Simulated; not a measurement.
**CrCN: a trial structure relaxed**

Aim: relax a trial structure of CrCN and see where it ends.

Method: DFT PBE, scalar-relativistic, plane waves, PAW.

**1. Starting point**

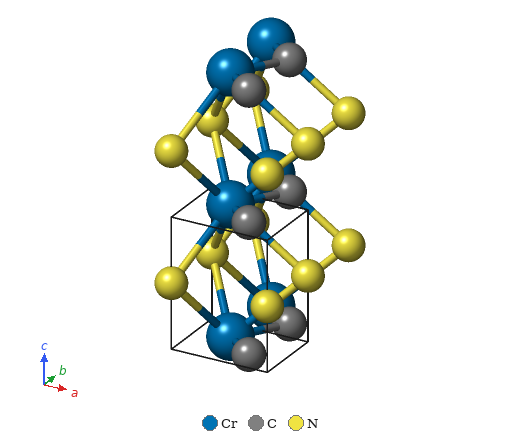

The starting structure, seen slightly off an axis (chromium blue, carbon grey, nitrogen yellow). 1×2×2 cells are drawn. Atoms on the faces are drawn again on the opposite ones.

Coordinates:

```cif
data_structure
_symmetry_space_group_name_H-M 'P-6m2'
_symmetry_Int_Tables_number 187
_cell_length_a 3.3554
_cell_length_b 3.3554
_cell_length_c 3.2453
_cell_angle_alpha 90.000
_cell_angle_beta 90.000
_cell_angle_gamma 120.000
_cell_volume 31.64
loop_
_atom_site_label
_atom_site_type_symbol
_atom_site_symmetry_multiplicity
_atom_site_Wyckoff_symbol
_atom_site_fract_x
_atom_site_fract_y
_atom_site_fract_z
_atom_site_occupancy
Cr1 Cr 1 a 0.00000 0.00000 0.00000 1
C1 C 1 c 0.33333 0.66667 0.00000 1
N1 N 1 f 0.66667 0.33333 0.50000 1
```

Recipe of the guess: species swapped into a database cell of ErNiAs (P-6m2, No. 187), with N on the Er sites, Cr on the Ni sites and C on the As sites. Lengths come from tabulated atomic sizes and are only a guess.

**2. The guess as it stands, on a coarse mesh**

Input file input.yaml:

```yaml
crystal:
  lattice:
    - [3.35535351, 0.0, 0.0]
    - [-1.67767675, 2.90582138, 0.0]
    - [0.0, 0.0, 3.2453291]
  atoms:
    - { symbol: Cr, position: [0.33333333, 0.66666667, 0.0], spin: 3.0 }
    - { symbol: C, position: [0.66666667, 0.33333333, 0.0] }
    - { symbol: "N", position: [0.0, 0.0, 0.5] }
basis:
  ecutwfc: 420
kpoints:
  mp_grid: { grid: [6, 6, 6] }
hamiltonian:
  xc: pbe
scf:
  occupations: { method: gaussian, width: 0.1 }
  lower_state_search: "off"
output:
  forces: true
  stress: true
  eigenvalues: true
  populations: true
magnetization:
  spin_polarized: true
```

The run is started by

```
$ dft run input.yaml --threads 1 --pin off --max-ram 2560MiB --backend cpu --events-out ev --progress --plain --runs-dir out
```

Log (excerpt; [...] marks lines left out):

```text
[...]
SCF converged after 18 iterations
Magnetization: 0.8615 μB (11.9307 up, 11.0693 down)
Absolute magnetization: 1.4620 μB (∫|ρ↑−ρ↓|, with the PAW one-centre terms)
Spin contamination: 0.1190 ħ² per cell (⟨S²⟩ above its minimum at these occupations)
Per-site moments (μB) at R_I (Å): [(0.9190874984425755, 0.7991008792713764), (-0.08726825903589605, 0.7991008792713764), (-0.19166677145986835, 1.0423965027285018)]
Free energy (F): -4007.680312 eV
[...]
E sigma→0 (E₀):  -4007.676869 eV
Entropy (-TS):   -0.006886 eV (-2.295 meV/atom)
Fermi energy:    10.108356 eV
[...]
--- Forces (eV/Å), atoms counted from 1 ---
  atom   1  Cr     0.00000000    -0.00000000     0.00000000
  atom   2  C      0.00000000     0.00000000     0.00000000
  atom   3  N     -0.00000000    -0.00000000     0.00000000
[...]
--- Stress (GPa, compression-positive) ---
      -26.033682       0.000000       0.000000
        0.000000     -26.033682       0.000000
        0.000000       0.000000     -21.717441
  P = ⅓ Tr σ = -24.5949 GPa (-245.949 kbar)
--- Band table (eV; the first three rows and the last of 56) ---
  k-point 0 ↑: bands = ["-62.2475", "-33.6978", "-33.4951", "-33.4951", "-4.6253", "1.9052", "5.7902", "5.7902", "7.6229", "9.3051", "9.8726", "9.8726", "10.3357", "10.3357", "13.3639", "15.5577", "15.5577"]
[...]
--- Löwdin populations: 3 sites ---
  site symbol       q [e]    m [muB]
     0     Cr     13.1360     1.1747
     1      C      4.2853    -0.1358
     2      N      5.4967    -0.1918
  spilling = 0.003568 (of n_electrons = 23.000000)
```

It took 9.6 s on 1 thread of Intel Xeon at 2.50GHz (Skylake/Cascade Lake), shared host; peak memory 0.34 GiB.

Per atom:

```csv
atom,moment in the atom's sphere (μB),Löwdin electrons
Cr1,0.92,13.14
C2,-0.09,4.29
N3,-0.19,5.50
```

Read-out: pressure -24.6 GPa, largest force 0.00 eV/Å, gap on this mesh none (metal). A guess like this is first relaxed loosely on the coarse mesh.

**3. Rough relaxation on the coarse mesh**

input.yaml: that of step 2 with these lines changed.

```diff
@@ -25 +25,6 @@
   spin_polarized: true
+relax:
+  adjacent_minimum: "off"
+  f_tol: 0.04
+  max_steps: 70
+  cell: { stress_tol: 0.4 }
```

The run is started by

```
$ dft run input.yaml --threads 1 --pin off --max-ram 2560MiB --backend cpu --events-out ev --progress --plain --runs-dir out
```

Log:

```text
Warning: RAYON_NUM_THREADS=1 ignored (pool sized by the plan → 1); use --threads N
Engine: dft, x86_64-unknown-linux-gnu
Pseudopotentials: kind: paw
Pseudopotential: Cr, paw, valence charge 14, recommended cutoff 420 eV (normal), Cr.paw
Pseudopotential: C, paw, valence charge 4, recommended cutoff 420 eV (normal), C.paw
Pseudopotential: N, paw, valence charge 5, recommended cutoff 420 eV (normal), N.paw
Functional definition: PBE
  parameter kappa = 0.804
  parameter beta = 0.06672455060314922
  exchange = pbe_x(kappa = kappa, mu = beta*pi^2/3)
  correlation = pbe_c(beta = beta)
Crystal: 3 atoms, lattice volume = 31.642 Å³
Basis set: ecut = 420 eV, 623 PW (Γ), exchange–correlation on 48×48×48 points (8 copies of the dense FFT grid, shifted against one another)
Bands: 17, of which v1, the nominal top of the filled ones, is band 12 counted from 1 (11 counted from 0)
Symmetry: 12 space group operations
Space group: P-6m2 (ITA 187), of the structure as read, at distance tolerance 3.2e-5 Å
Magnetic group: BNS 187.209 (UNI 1439), of the structure as read, at distance tolerance 3.2e-5 Å
k-points: 28 of 216 (time reversal used)
Non-local potential: Cr, projectors of the file, l = 0: 3, l = 1: 2, l = 2: 3, l = 3: 1
Non-local potential: C, projectors of the file, l = 0: 2, l = 1: 2, l = 2: 1
Non-local potential: N, projectors of the file, l = 0: 2, l = 1: 2, l = 2: 1
PAW form: soft (Blöchl's): semilocal exchange-correlation on the pseudo side does not see the compensation charge
PAW one-centre angular grid: Cr, 590 points (default); XC on 64 Gauss nodes
PAW one-centre angular grid: C, 110 points (default); XC on 64 Gauss nodes
PAW one-centre angular grid: N, 110 points (default); XC on 64 Gauss nodes
Initial density: superposition of atomic densities (chi_scale 0.1, normalization cell, long waves kept (reshape's long-wave potential 0.00 eV rms))
Starting moments: Σ|m| = 3 μB on 1 of 3 sites
Initial wavefunctions: pseudopotential atomic-orbital guess
Functional: x = pbe(κ = 0.804, μ = 0.2195149727645171), c = pbe(β = 0.06672455060314922)
SCF iter   1: F=—  HF=-4009.878822 eV  |F-HF|=—  |Δ(HF+E_count)|=         —  Δρ=1.82e-1 (↑1.82e-1 ↓8.54e-2)  dr2=1.94e1  dr2_m=2.06e0  M=0.890 μB ∫|m|=1.456 μB  β_m=0.30  ethr=3.10e-3  ⟨swp⟩=4.1  Hψ=3747  notcnv=0
preconditioner: auto → none  [metal: Δε(μ)=0.023 eV  Ē_g=8.113 eV  σ=0.100 eV  W_gap=0.13  n_scr=8 (ndim 8)  ℏωp=25.6 eV  f_vac=0.000  D(μ)=1.57/eV (n_scr^D=20)  sad-step TF]
SCF iter   2: F=—  HF=-4008.045997 eV  |F-HF|=—  |Δ(HF+E_count)|=    1.83e0  Δρ=8.60e-2 (↑5.89e-2 ↓8.60e-2)  dr2=6.53e0  dr2_m=3.35e-1  M=1.571 μB ∫|m|=2.368 μB  β_m=0.30  ethr=3.10e-3  ⟨swp⟩=2.7  Hψ=2286  notcnv=0  defer=57
SCF iter   3: F=—  HF=-4008.358913 eV  |F-HF|=—  |Δ(HF+E_count)|=   3.13e-1  Δρ=1.35e-1 (↑1.35e-1 ↓6.24e-2)  dr2=1.04e1  dr2_m=1.34e0  M=1.110 μB ∫|m|=1.708 μB  β_m=0.30  ethr=3.10e-3  ⟨swp⟩=2.5  Hψ=2209  notcnv=0  defer=55
SCF iter   4: F=—  HF=-4007.432756 eV  |F-HF|=—  |Δ(HF+E_count)|=   9.26e-1  Δρ=4.56e-2 (↑4.56e-2 ↓4.19e-2)  dr2=1.50e-1  dr2_m=4.95e-1  M=1.377 μB ∫|m|=2.282 μB  β_m=0.30  ethr=3.10e-3  ⟨swp⟩=2.6  Hψ=1859  notcnv=0  defer=56
Mixer restart at iter 4: flushing history
spin-set hold released at iteration 4 (the charge has settled, or the pull on large starting moments outlasts its swing): the magnetisation degrees of freedom join the quasi-Newton model from the next iteration; the mixer history was flushed
SCF iter   5: F=—  HF=-4007.516142 eV  |F-HF|=—  |Δ(HF+E_count)|=   8.34e-2  Δρ=4.02e-2 (↑2.73e-2 ↓4.02e-2)  dr2=2.24e-1  dr2_m=2.80e-1  M=1.295 μB ∫|m|=2.269 μB  β_m=0.54  ethr=6.53e-4  ⟨swp⟩=2.1  Hψ=1387  notcnv=0  defer=57
SCF iter   6: F=—  HF=-4008.044072 eV  |F-HF|=—  |Δ(HF+E_count)|=   5.28e-1  Δρ=1.02e-1 (↑1.02e-1 ↓3.33e-2)  dr2=5.63e0  dr2_m=6.43e-1  M=0.868 μB ∫|m|=1.668 μB  β_m=0.15  ethr=6.53e-4  ⟨swp⟩=2.7  Hψ=1842  notcnv=0  defer=57  recentre
SCF iter   7: F=—  HF=-4007.604722 eV  |F-HF|=—  |Δ(HF+E_count)|=   4.39e-1  Δρ=2.59e-2 (↑2.10e-2 ↓2.59e-2)  dr2=4.18e-2  dr2_m=1.49e-1  M=1.082 μB ∫|m|=2.052 μB  β_m=0.29  ethr=6.53e-4  ⟨swp⟩=2.6  Hψ=2239  notcnv=0  defer=57
SCF iter   8: F=—  HF=-4007.673662 eV  |F-HF|=—  |Δ(HF+E_count)|=   6.89e-2  Δρ=9.51e-3 (↑8.08e-3 ↓9.51e-3)  dr2=2.26e-2  dr2_m=1.16e-2  M=0.835 μB ∫|m|=1.719 μB  β_m=0.40  ethr=1.82e-4  ⟨swp⟩=2.0  Hψ=1666  notcnv=0  defer=58
SCF iter   9: F=—  HF=-4007.673843 eV  |F-HF|=—  |Δ(HF+E_count)|=   1.81e-4  Δρ=8.34e-3 (↑8.34e-3 ↓5.04e-3)  dr2=8.00e-3  dr2_m=1.21e-2  M=0.885 μB ∫|m|=1.746 μB  β_m=0.53  ethr=9.82e-5  ⟨swp⟩=2.1  Hψ=1516  notcnv=0  defer=58
SCF iter  10: F=—  HF=-4007.678194 eV  |F-HF|=—  |Δ(HF+E_count)|=   4.35e-3  Δρ=2.55e-3 (↑2.55e-3 ↓2.13e-3)  dr2=7.33e-4  dr2_m=1.48e-3  M=0.856 μB ∫|m|=1.628 μB  β_m=0.76  ethr=3.48e-5  ⟨swp⟩=1.6  Hψ=1231  notcnv=0  defer=57
SCF iter  11: F=—  HF=-4007.679662 eV  |F-HF|=—  |Δ(HF+E_count)|=   1.47e-3  Δρ=2.81e-3 (↑2.81e-3 ↓8.43e-4)  dr2=2.65e-3  dr2_m=7.18e-4  M=0.855 μB ∫|m|=1.554 μB  β_m=0.76  ethr=3.19e-6  ⟨swp⟩=2.0  Hψ=1340  notcnv=0  defer=57
SCF iter  12: F=—  HF=-4007.679964 eV  |F-HF|=—  |Δ(HF+E_count)|=   3.02e-4  Δρ=1.06e-3 (↑1.06e-3 ↓9.53e-4)  dr2=3.51e-4  dr2_m=2.15e-4  M=0.855 μB ∫|m|=1.512 μB  β_m=0.86  ethr=3.19e-6  ⟨swp⟩=2.0  Hψ=1413  notcnv=0  defer=57
SCF iter  13: F=—  HF=-4007.680161 eV  |F-HF|=—  |Δ(HF+E_count)|=   1.97e-4  Δρ=4.44e-4 (↑4.33e-4 ↓4.44e-4)  dr2=5.80e-5  dr2_m=4.43e-5  M=0.858 μB ∫|m|=1.482 μB  β_m=0.92  ethr=1.53e-6  ⟨swp⟩=2.2  Hψ=1298  notcnv=0  defer=57
SCF iter  14: F=—  HF=-4007.680304 eV  |F-HF|=—  |Δ(HF+E_count)|=   1.43e-4  Δρ=2.06e-4 (↑2.06e-4 ↓1.78e-4)  dr2=4.77e-6  dr2_m=9.29e-6  M=0.860 μB ∫|m|=1.465 μB  β_m=0.96  ethr=2.52e-7  ⟨swp⟩=2.0  Hψ=1374  notcnv=0  defer=56
SCF iter  15: F=—  HF=-4007.680312 eV  |F-HF|=—  |Δ(HF+E_count)|=   7.67e-6  Δρ=7.46e-5 (↑7.46e-5 ↓5.45e-5)  dr2=6.22e-6  dr2_m=1.10e-7  M=0.861 μB ∫|m|=1.461 μB  β_m=0.86  ethr=2.08e-8  ⟨swp⟩=2.0  Hψ=1342  notcnv=0  defer=56
SCF iter  16: F=—  HF=-4007.680312 eV  |F-HF|=—  |Δ(HF+E_count)|=   2.51e-7  Δρ=3.34e-5 (↑3.34e-5 ↓2.47e-5)  dr2=1.04e-6  dr2_m=6.03e-8  M=0.861 μB ∫|m|=1.462 μB  β_m=0.71  ethr=2.08e-8  ⟨swp⟩=1.5  Hψ=945  notcnv=0  defer=56
iter 17 did not close the SCF: its close was put off for a magnetic moment that had not settled (scf_convergence_deferred on its scf_iter line)
SCF iter  17: F=-4007.680312 eV  HF=-4007.680312 eV  |F-HF|=5.52e-8  |Δ(HF+E_count)|=   4.64e-8  Δρ=9.23e-6 (↑9.23e-6 ↓8.91e-6)  dr2=7.18e-8  dr2_m=1.02e-8  M=0.861 μB ∫|m|=1.462 μB  β_m=0.85  ethr=4.35e-10  ⟨swp⟩=5.8  Hψ=3438  notcnv=0
iter 18 did not close the SCF: its close was put off until two iterations running show no level that it waits for move by more than its bar (scf_convergence_deferred on its scf_iter line)
SCF iter  18: F=-4007.680312 eV  HF=-4007.680312 eV  |F-HF|=7.11e-9  |Δ(HF+E_count)|=   6.38e-9  Δρ=3.05e-6 (↑2.95e-6 ↓3.05e-6)  dr2=8.89e-9  dr2_m=9.64e-10  M=0.861 μB ∫|m|=1.462 μB  β_m=0.84  ethr=3.12e-10  ⟨swp⟩=1.9  Hψ=2558  notcnv=0
SCF iter  19: F=-4007.680312 eV  HF=-4007.680312 eV  |F-HF|=2.35e-9  |Δ(HF+E_count)|=  8.09e-10  Δρ=1.64e-6 (↑1.64e-6 ↓1.12e-6)  dr2=2.72e-9  dr2_m=9.41e-11  M=0.861 μB ∫|m|=1.462 μB  ethr=3.86e-11  ⟨swp⟩=1.4  Hψ=2436  notcnv=0
SCF 1 converged in 19 iterations: F = -4007.680312 eV  dr2 = 2.72e-9
relax step   1: F+E_penalty+E_count = -4007.68031170 eV  Δ(F+E_penalty+E_count) = +0.000e0 eV  max|allowed force component| = 1.018e-16 eV/Å  Δτ_max = 0.0000 Å  P = -24.595 GPa  Ω = 31.642 Å³  (19 SCF iters, dr2 threshold 1.00e-7 eV, accepted)
[... 21 lines left out ...]
relax step   2: F+E_penalty+E_count = -4008.02980863 eV  Δ(F+E_penalty+E_count) = -3.495e-1 eV  max|allowed force component| = 2.529e-16 eV/Å  Δτ_max = 0.0000 Å  P = -15.163 GPa  Ω = 28.874 Å³  energy of the carried Pulay correction = +8.107e-3 eV  (12 SCF iters, dr2 threshold 3.00e-7 eV, accepted)
[... 19 lines left out ...]
relax step   3: F+E_penalty+E_count = -4008.17476823 eV  Δ(F+E_penalty+E_count) = -1.450e-1 eV  max|allowed force component| = 8.327e-17 eV/Å  Δτ_max = 0.0000 Å  P = +0.500 GPa  Ω = 26.220 Å³  energy of the carried Pulay correction = +1.664e-2 eV  (12 SCF iters, dr2 threshold 3.00e-7 eV, accepted)
[... 18 lines left out ...]
relax step   4: F+E_penalty+E_count = -4008.17676287 eV  Δ(F+E_penalty+E_count) = -1.995e-3 eV  max|allowed force component| = 3.577e-16 eV/Å  Δτ_max = 0.0000 Å  P = +0.082 GPa  Ω = 26.129 Å³  energy of the carried Pulay correction = +1.687e-2 eV  (11 SCF iters, dr2 threshold 3.00e-7 eV, accepted)
[... 13 lines left out ...]
relax step   5: F+E_penalty+E_count = -4008.16901956 eV  Δ(F+E_penalty+E_count) = +7.743e-3 eV  max|allowed force component| = 2.621e-16 eV/Å  Δτ_max = 0.0000 Å  P = -0.364 GPa  Ω = 26.129 Å³  stress off target by 4.72e-1 GPa  SCF on the basis re-selected at this cell (its energy is not comparable with the rows above)  (8 SCF iters)
[... 14 lines left out ...]
relax step   6: F+E_penalty+E_count = -4008.16922354 eV  Δ(F+E_penalty+E_count) = -2.040e-4 eV  max|allowed force component| = 2.282e-16 eV/Å  Δτ_max = 0.0000 Å  P = +0.069 GPa  Ω = 26.084 Å³  energy of the carried Pulay correction = +1.574e-4 eV  (8 SCF iters, dr2 threshold 3.00e-7 eV, accepted)
[... 7 lines left out ...]
relax step   7: F+E_penalty+E_count = -4008.16907922 eV  Δ(F+E_penalty+E_count) = +1.443e-4 eV  max|allowed force component| = 2.714e-16 eV/Å  Δτ_max = 0.0000 Å  P = +0.061 GPa  Ω = 26.084 Å³  stress off target by 6.73e-2 GPa  SCF on the basis re-selected at this cell (its energy is not comparable with the rows above)  (4 SCF iters)
basis re-selected at this cell: Δ(F+E_penalty+E_count) = +1.443e-4 eV, ΔP = -0.007 GPa vs the last step (what re-selecting the basis moved, of the pressure what is left beyond the Pulay correction that the steps carried, after the strain that the cell walked since its last selection, with what the two solves' SCF thresholds leave and, on support functions, any second-order correction that the steps lacked; it is no measure of the basis error at this ecutwfc). This SCF's stress stands 6.73e-2 GPa from its target on what of the cell is left free (relax.cell.stress_tol is 4.00e-1 GPa) and its largest allowed force component is 2.71e-16 eV/Å (relax.f_tol is 4.00e-2 eV/Å): within both
SCF converged after 4 iterations
Magnetization: 0.6711 μB (11.8355 up, 11.1645 down)
Absolute magnetization: 0.7291 μB (∫|ρ↑−ρ↓|, with the PAW one-centre terms)
Spin contamination: 0.0127 ħ² per cell (⟨S²⟩ above its minimum at these occupations)
Per-site moments (μB) at R_I (Å): [(0.48564479954568757, 0.7677912531924274), (-0.012495642196876105, 0.7677912531924274), (0.04356912999513912, 0.9730089599072397)]
Free energy (F): -4008.169079 eV
Harris-Foulkes:  -4008.169079 eV  (|F-HF|=8.91e-11)
Internal energy: -4008.158854 eV  (E = F + TS)
E sigma→0 (E₀):  -4008.163966 eV
Entropy (-TS):   -0.010226 eV (-3.409 meV/atom)
Fermi energy:    13.525783 eV
--- Per-component energies (eV) ---
  E_band       = -174.692924
  E_kinetic    = 553.533499
  E_local      = -1662.965429  (includes V_loc(G=0)·N_el)
  E_nonlocal   = 153.514607
  E_hartree    = 677.690427
  E_xc         = -245.939108
  E_vxc        = -311.620980  (∫ρ·V_xc dr)
  E_paw        = -1419.225566  (= ΣΔE_a)
  E_vpaw       = -262.535207  (= ΣTr[D̂ρ^β])
  E_aug_tail   = 0.000395  (compensation charges beyond the density's cutoff)
  E_ewald      = -2064.767678
  E_smearing   = -0.010226  (= −TS)
  E_closure    = 0.000000  (closes the sum)
  Σ components = -4008.169079   (vs F -4008.169079, Δ=0.00e0)
--- Forces (eV/Å), atoms counted from 1 ---
  atom   1  Cr     0.00000000     0.00000000     0.00000000
  atom   2  C      0.00000000     0.00000000     0.00000000
  atom   3  N     -0.00000000    -0.00000000     0.00000000
  max |Σ_I F_I| component: 7.40e-17 eV/Å
--- Stress (GPa, compression-positive) ---
        0.067260      -0.000000       0.000000
       -0.000000       0.067260       0.000000
        0.000000       0.000000       0.049610
  P = ⅓ Tr σ = 0.0614 GPa (0.614 kbar)
--- Band table (eV; the first three rows and the last of 56) ---
  k-point 0 ↑: bands = ["-58.6526", "-30.0368", "-29.9564", "-29.9564", "-3.0152", "5.5975", "8.0373", "8.0373", "10.8120", "12.2431", "13.4562", "13.4562", "13.6008", "13.6008", "17.2665", "19.6172", "19.6172"]
  k-point 1 ↑: bands = ["-58.6495", "-30.0708", "-29.9532", "-29.9532", "-2.6526", "4.7959", "8.2604", "8.2604", "10.9572", "12.4617", "12.4617", "12.7581", "14.2570", "14.2570", "16.5890", "19.7397", "19.7397"]
  k-point 2 ↑: bands = ["-58.6432", "-30.1384", "-29.9468", "-29.9468", "-1.6686", "3.0158", "8.8145", "8.8145", "11.4934", "11.4934", "11.6350", "13.6483", "14.3578", "14.3578", "15.3120", "20.0177", "20.0177"]
  k-point 27 ↓: bands = ["-57.9925", "-29.4819", "-29.4752", "-29.3407", "0.1328", "4.3060", "6.7720", "7.5963", "10.1618", "10.4958", "12.6926", "14.2605", "15.5872", "16.4198", "16.4240", "16.5926", "18.5675"]
--- Relaxed structure (5 steps of the walk, 5 accepted, 2 SCFs on fresh bases) ---
  F+E_penalty+E_count = -4008.16907922 eV   max|allowed force component| = 2.714e-16 eV/Å   (the final SCF, on the basis selected at the relaxed cell)
  cell:  # Å, volume = 26.0842 Å³
    - [3.223887176087913, -2.773645186369083e-9, 0.0]
    - [-1.6119435856419089, 2.7919681948138306, 0.0]
    - [0.0, 0.0, 2.897930217662205]
  atoms:
    - { symbol: Cr, position: [0.3333333333333333, 0.6666666666666667, 0.0] }
    - { symbol: C, position: [0.6666666666666667, 0.33333333333333337, 0.0] }
    - { symbol: N, position: [-5.847515903425312e-35, -9.205323901028114e-34, 0.5] }
--- Löwdin populations: 3 sites ---
  site symbol       q [e]    m [muB]
     0     Cr     13.2005     0.6224
     1      C      4.2240    -0.0275
     2      N      5.4961     0.0687
  spilling = 0.003454 (of n_electrons = 23.000000)
```

It took 59 s on 1 thread of Intel Xeon at 2.50GHz (Skylake/Cascade Lake), shared host; peak memory 0.35 GiB.

Step by step:

| step | energy from step 1 (eV/cell) | largest force component (eV/Å) | pressure (GPa) | volume (Å³) |
| --- | --- | --- | --- | --- |
| 1 | 0.0000 | 0.0000 | -24.59 | 31.64 |
| 2 | -0.3495 | 0.0000 | -15.16 | 28.87 |
| 3 | -0.4945 | 0.0000 | 0.50 | 26.22 |
| 4 | -0.4965 | 0.0000 | 0.08 | 26.13 |
| 5 | -0.4887 | 0.0000 | -0.36 | 26.13 |
| 6 | -0.4889 | 0.0000 | 0.07 | 26.08 |
| 7 | -0.4888 | 0.0000 | 0.06 | 26.08 |

Step 1 is the start. Steps 5, 7 each repeat the geometry before them on a plane-wave basis chosen anew, so the energy can jump there without any move.

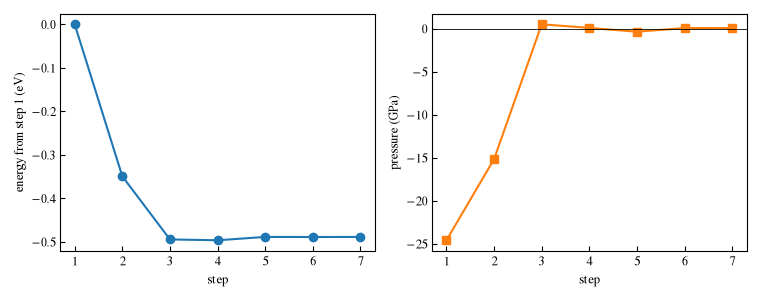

Energy and pressure along the relaxation.

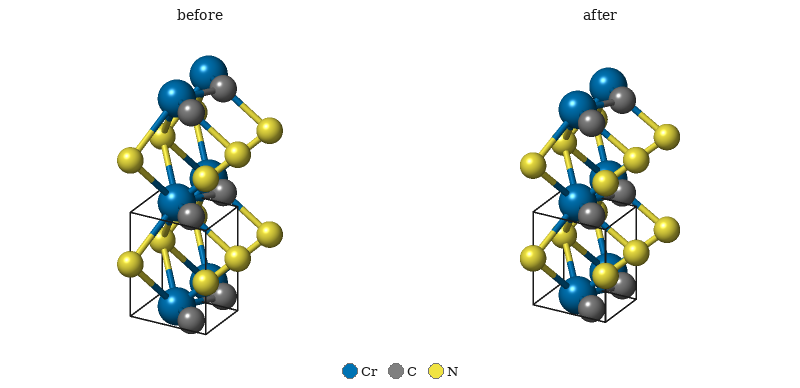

The structure before (left) and after (right) the relaxation, drawn at the same scale.

|  | before | after | change |
| --- | --- | --- | --- |
| a (Å) | 3.355 | 3.224 | -3.9 % |
| b (Å) | 3.355 | 3.224 | -3.9 % |
| c (Å) | 3.245 | 2.898 | -10.7 % |
| volume (Å³/atom) | 10.55 | 8.69 | -17.6 % |
| shortest distance (Å) | 1.937 | 1.861 | -3.9 % |
| space group (0.01 Å) | P-6m2 | P-6m2 | same |

Forces and stress were held to the start's 12 operations: a distortion of lower symmetry was not tested.

Site by site:

```csv
atom,moment in the atom's sphere (μB),Löwdin electrons
Cr1,0.49,13.20
C2,-0.01,4.22
N3,0.04,5.50
```

(Part 1 of 2 ends here.)
